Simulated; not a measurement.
# Si2P+ (triplet): correlated methods under varied settings

Aim: run Si2P+ (triplet) at one geometry under a spread of methods and options, and see what each costs and gives.

Computed with an electronic-structure code, Gaussian basis. Level: the settings change from run to run.

31 further runs of the same task are left out: 8 for a known fault of the program, 9 that didn't finish, 14 set aside as unsound or not needed. Runs told in other sessions of the task aren't counted.

## 1. The system

The geometry is a PBE0/def2-TZVP stationary point (not a proven minimum) of the parent state, kept for this charge and spin.

3 atoms, charge 1, spin multiplicity 3.

Atoms are counted from 1 here; the program's logs count them from 0.

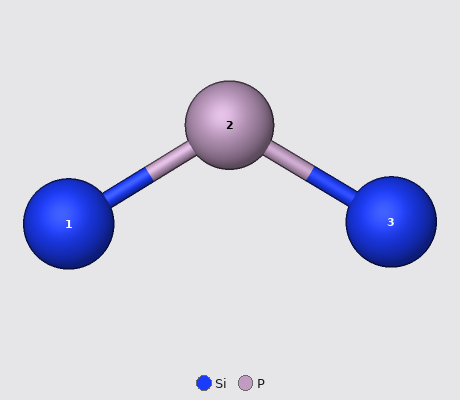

The geometry (silicon blue, phosphorus pink); atoms are numbered from 1 in the order of the file.

## 2. CCSD on ROHF/cc-pVDZ

Input file in.yaml:

```yaml
crystal:
  periodic: [false, false, false]
  atoms:
    - {symbol: Si, position_ang: [0.000000, -0.386578, 1.794001]}
    - {symbol: P, position_ang: [0.000000, 0.701061, 0.000000]}
    - {symbol: Si, position_ang: [0.000000, -0.386578, -1.794001]}
basis:
  gaussian: {orbitals: cc-pVDZ, point_charges: [{charge: -0.50, position_ang: [4.989, 0.755, 0.823]}]}
total_charge: 1
magnetization: {spin_polarized: false, initial_magnetization: 2}
correlation: {method: ccsd, electrons: outside_noble_gas}
accuracy: high
output: {forces: true}
```

Launch:

```bash
$ dft run in.yaml --threads 1 --pin off --events-out ev --progress --plain --max-ram 2393MiB
```

Log, shortened:

```text
Functional definition: HF
  name "HF"
  cite "Fock, Z. Phys. 61, 126 (1930) doi:10.1007/BF01340294"
  parent pbe
[...]
1115 factors; integrals over basis functions are off by at most 3.3e-9 eV
[...]
mean field -24987.26840720 eV, -918.2651769858 hartree, gradient 3.9e-8 eV, S^2 2.000000; 30 other end points of the search recorded, 0 dependent functions left out
[...]
determinant -24987.26840720 eV, -918.2651769858 hartree, with singles and doubles -24994.49441182 eV, -918.5307277574 hartree
determinant -24986.93744188 eV, -918.2530142345 hartree, with singles and doubles -24994.19587585 eV, -918.5197567631 hartree
determinant -24986.93567513 eV, -918.2529493078 hartree, with singles and doubles -24994.20301833 eV, -918.5200192444 hartree
determinant -24986.87295593 eV, -918.2506444196 hartree, with singles and doubles -24994.20739716 eV, -918.5201801635 hartree
determinant -24986.85409014 eV, -918.2499511145 hartree, with singles and doubles -24994.19034736 eV, -918.5195535946 hartree
determinant -24986.54340264 eV, -918.2385335595 hartree, with singles and doubles -24994.23888313 eV, -918.5213372514 hartree
determinant -24986.48440565 eV, -918.2363654604 hartree, with singles and doubles -24993.88981889 eV, -918.5085093771 hartree
determinant -24986.44472131 eV, -918.2349070876 hartree, with singles and doubles -24993.99174985 eV, -918.5122552709 hartree
[...]
determinant -24986.93744188 eV, -918.2530142345 hartree, with singles and doubles -24994.19791213 eV, -918.5198315948 hartree
determinant -24986.93567513 eV, -918.2529493078 hartree, with singles and doubles -24994.20595321 eV, -918.5201270991 hartree
determinant -24986.87295593 eV, -918.2506444196 hartree, with singles and doubles -24994.22088500 eV, -918.5206758325 hartree
determinant -24986.85409014 eV, -918.2499511145 hartree, with singles and doubles -24994.21102758 eV, -918.5203135789 hartree
determinant -24986.54340264 eV, -918.2385335595 hartree, with singles and doubles -24994.24320854 eV, -918.5214962072 hartree
determinant -24986.44472131 eV, -918.2349070876 hartree, with singles and doubles -24993.99302057 eV, -918.5123019692 hartree
15 core orbitals not correlated: weight in the atoms' cores, before any rotation towards them, 1.000 or more for the frozen orbitals, at most 0.000 for the correlated occupied ones
reference -24987.26840720 eV, -918.2651769858 hartree; 7, 5 occupied and 32, 34 virtual orbitals, 1115 factors
second order -5.93492053 eV of doubles, -0.09393116 eV of singles
cycle   1  -7.22645859 eV  change   -3.1e-6 eV  update   8.5e-6
[...]
cycle  36  -7.22645903 eV  change  -6.1e-10 eV  update   1.1e-9
[...]
Total energy: -24994.49486623 eV, -918.5307444567 hartree
Atom 0 at     0.000000    -0.386578     1.794001 Å, force     0.100906    -1.106649     2.312167 eV/Å
Atom 1 at     0.000000     0.701061     0.000000 Å, force     0.077145     2.305295     0.086926 eV/Å
Atom 2 at     0.000000    -0.386578    -1.794001 Å, force     0.069629    -1.158790    -2.369481 eV/Å
Dipole moment:     0.114326    -0.128401     0.059076 e Å
```

Wall time 52 s (1 thread of AMD EPYC 9R45, shared host); peak memory 0.26 GiB.

From the report: correlation -7.2265 eV; T1 0.034; largest double amplitude 0.07.

## 3. CASSCF(12,8)/cc-pVDZ

Input file in.yaml:

```yaml
crystal:
  periodic: [false, false, false]
  atoms:
    - {symbol: Si, position_ang: [0.000000, -0.386578, 1.794001]}
    - {symbol: P, position_ang: [0.000000, 0.701061, 0.000000]}
    - {symbol: Si, position_ang: [0.000000, -0.386578, -1.794001]}
basis:
  gaussian: {orbitals: cc-pVDZ}
total_charge: 1
magnetization: {spin_polarized: false, initial_magnetization: 2}
correlation: {active_space: {window: {electrons: 12, orbitals: 8}}}
scf: {lower_state_search: full}
output: {forces: true}
```

Launched as before.

Log, shortened:

```text
Functional definition: HF
  name "HF"
  cite "Fock, Z. Phys. 61, 126 (1930) doi:10.1007/BF01340294"
  parent pbe
[...]
562 factors; integrals over basis functions are off by at most 9.1e-4 eV
[...]
mean field -24985.90617239 eV, -918.2151157797 hartree, gradient 1.7e-6 eV, S^2 2.000000; 36 other end points of the search recorded, 0 dependent functions left out
reference -24985.90617239 eV, -918.2151157797 hartree; 22, 20 occupied and 32, 34 virtual orbitals, 562 factors
state -24986.38349558 eV, -918.2326570836 hartree
[...]
WARN: the results are in doubt because the forces break the atoms' symmetry
Total energy: -24986.38349558 eV, -918.2326570836 hartree
Atom 0 at     0.000000    -0.386578     1.794001 Å, force     0.000000    -1.036119     2.174653 eV/Å
Atom 1 at     0.000000     0.701061     0.000000 Å, force    -0.000000     2.062481    -0.016094 eV/Å
Atom 2 at     0.000000    -0.386578    -1.794001 Å, force     0.000000    -1.026362    -2.158559 eV/Å
Dipole moment:    -0.000000    -0.184576    -0.029926 e Å
In doubt: the forces break the atoms' symmetry
```

It took 18 s on 1 thread of AMD EPYC 9R45, shared host.

From the report: 784 determinants; active occupations 2.00, 2.00, 2.00, 2.00, 1.94, 1.00, 1.00, 0.06. The program marks this result as in doubt; its last lines say why.

## 4. CCSD/6-31G*

Input file in.yaml:

```yaml
crystal:
  periodic: [false, false, false]
  atoms:
    - {symbol: Si, position_ang: [0.000000, -0.386578, 1.794001]}
    - {symbol: P, position_ang: [0.000000, 0.701061, 0.000000]}
    - {symbol: Si, position_ang: [0.000000, -0.386578, -1.794001]}
basis:
  gaussian: {orbitals: "6-31G*"}
total_charge: 1
magnetization: {spin_polarized: true, initial_magnetization: 2}
hamiltonian: {xc: {name: PBE0}}
correlation: {method: ccsd, electrons: outside_noble_gas}
```

Launched as before.

Log, shortened:

```text
Functional definition: PBE0
  name "PBE0"
  cite "Adamo & Barone, J. Chem. Phys. 110, 6158 (1999) doi:10.1063/1.478522"
  cite "Perdew, Burke & Ernzerhof, Phys. Rev. Lett. 77, 3865 (1996) doi:10.1103/PhysRevLett.77.3865"
  parent pbe
[...]
499 factors; integrals over basis functions are off by at most 5.5e-4 eV
[...]
mean field -25020.33631075 eV, -919.4804000271 hartree, gradient 4.0e-6 eV, S^2 2.008641; 11 other end points of the search recorded, 0 dependent functions left out
15 core orbitals not correlated: weight in the atoms' cores, before any rotation towards them, 1.000 or more for the frozen orbitals, at most 0.000 for the correlated occupied ones
reference -24983.90910551 eV, -918.1417249258 hartree; 7, 5 occupied and 35, 37 virtual orbitals, 499 factors
second order -6.12918238 eV of doubles, -0.21557156 eV of singles
cycle   1  -6.70967153 eV  change   -3.7e-1 eV  update   1.1e-1
[...]
cycle  13  -7.10180045 eV  change   -6.5e-6 eV  update   1.1e-5
Total energy: -24991.01090597 eV, -918.4027112786 hartree
```

Run time: 9.5 s. Hardware: 1 thread of AMD EPYC 9R45, shared host.

From the report: ⟨S²⟩ of the determinant 2.009 (pure triplet: 2.00); correlation -7.1018 eV; T1 0.012; largest double amplitude 0.08. The orbitals are Kohn-Sham ones, so correlation energy and T1 don't compare with those on Hartree-Fock orbitals.

## 5. CISD/aug-cc-pVDZ

Input file in.yaml:

```yaml
crystal:
  periodic: [false, false, false]
  atoms:
    - {symbol: Si, position_ang: [0.000000, -0.386578, 1.794001]}
    - {symbol: P, position_ang: [0.000000, 0.701061, 0.000000]}
    - {symbol: Si, position_ang: [0.000000, -0.386578, -1.794001]}
basis:
  gaussian: {orbitals: aug-cc-pVDZ}
total_charge: 1
magnetization: {spin_polarized: false, initial_magnetization: 2}
correlation: {active_space: {ras: {orbitals: [5, 2, 59], electrons: 12, max_holes: 2, max_particles: 2}, fixed_orbitals: true}}
output: {forces: true}
```

Same command.

Log, shortened:

```text
Functional definition: HF
  name "HF"
  cite "Fock, Z. Phys. 61, 126 (1930) doi:10.1007/BF01340294"
  parent pbe
[...]
840 factors; integrals over basis functions are off by at most 6.3e-4 eV
[...]
mean field -24986.05975018 eV, -918.2207596594 hartree, gradient 1.4e-6 eV, S^2 2.000000; 26 other end points of the search recorded, 0 dependent functions left out
reference -24986.05975018 eV, -918.2207596594 hartree; 22, 20 occupied and 59, 61 virtual orbitals, 840 factors
state -24992.59120937 eV, -918.4607863577 hartree
[...]
Total energy: -24992.59120937 eV, -918.4607863577 hartree
Atom 0 at     0.000000    -0.386578     1.794001 Å, force    -0.000000    -1.128997     2.323052 eV/Å
Atom 1 at     0.000000     0.701061     0.000000 Å, force     0.000000     2.257993     0.000000 eV/Å
Atom 2 at     0.000000    -0.386578    -1.794001 Å, force    -0.000000    -1.128997    -2.323052 eV/Å
Dipole moment:     0.000000    -0.146154    -0.000000 e Å
```

Wall time 32 s (1 thread of AMD EPYC 9R45, shared host); peak memory 0.63 GiB.

From the report: 205,562 determinants.

## 6. The runs in one table

 † marks a result that the program doubts.

| level | correlated | functions | energy (eV) | time |
| --- | --- | --- | --- | --- |
| CCSD on ROHF/cc-pVDZ (beside a point charge) | outside noble gas | 54 | -24994.4949 | 52 s |
| CASSCF(12,8)/cc-pVDZ † |  | 54 | -24986.3835 | 18 s |
| CCSD/6-31G* (on PBE0 orbitals) | outside noble gas | 57 | -24991.0109 | 9.5 s |
| CISD/aug-cc-pVDZ | outside noble gas | 81 | -24992.5912 | 32 s |

## 7. Summary of results

| quantity | value |
| --- | --- |
| runs | 4 |
| quickest | CCSD/6-31G* (on PBE0 orbitals), 9.5 s |
| slowest | CCSD on ROHF/cc-pVDZ (beside a point charge), 52 s |

Total energies in different bases, with other cores or another treatment of relativity can't be set against each other. CCSD on ROHF/cc-pVDZ (beside a point charge) took 5 times as long as CCSD/6-31G* (on PBE0 orbitals); the jobs differ in more than the method.
